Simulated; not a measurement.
# Relaxation around Pb on the Al site in AlAs

Pb on the Al site in AlAs, a crystal with space group F4̄3m: charge state +1, in a supercell of 54 atoms whose total spin moment was set to 2 μB. The atoms were relaxed with r²SCAN.

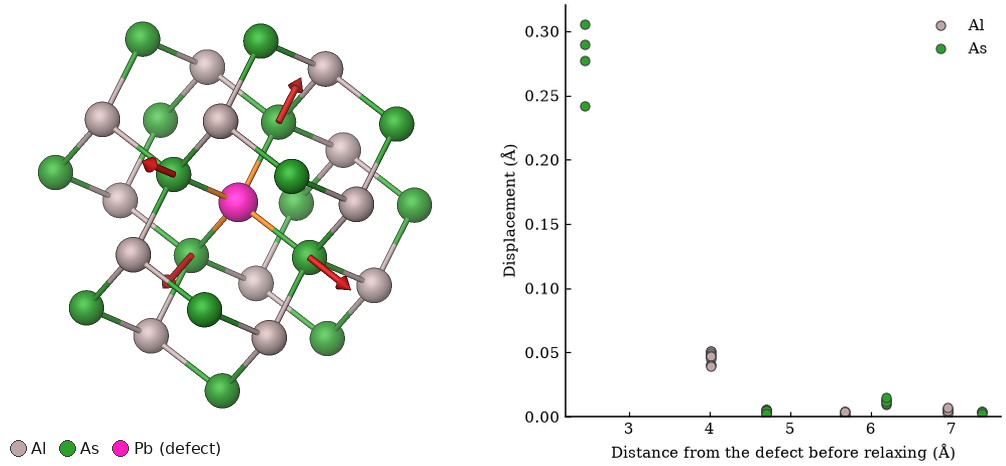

Left: the surroundings of the defect before relaxing, with arrows 5 times as long as the displacements. Right: how far each other atom moves.

The nearest neighbours of the Pb atom are four As. Their distance from it grows from 2.46 to 2.74 Å on average. The largest displacement of another atom is 0.31 Å; beyond 6.0 Å, half the shortest distance between a defect and its periodic image, no atom moves by more than 0.02 Å.

The run (relaxation of atoms, r2SCAN, spin-polarised, Al26As27Pb, 54 atoms, charge +1, k-mesh 2×2×2, cutoff 500 eV) took 33 min on 4 threads of Arm Neoverse V1, shared host.
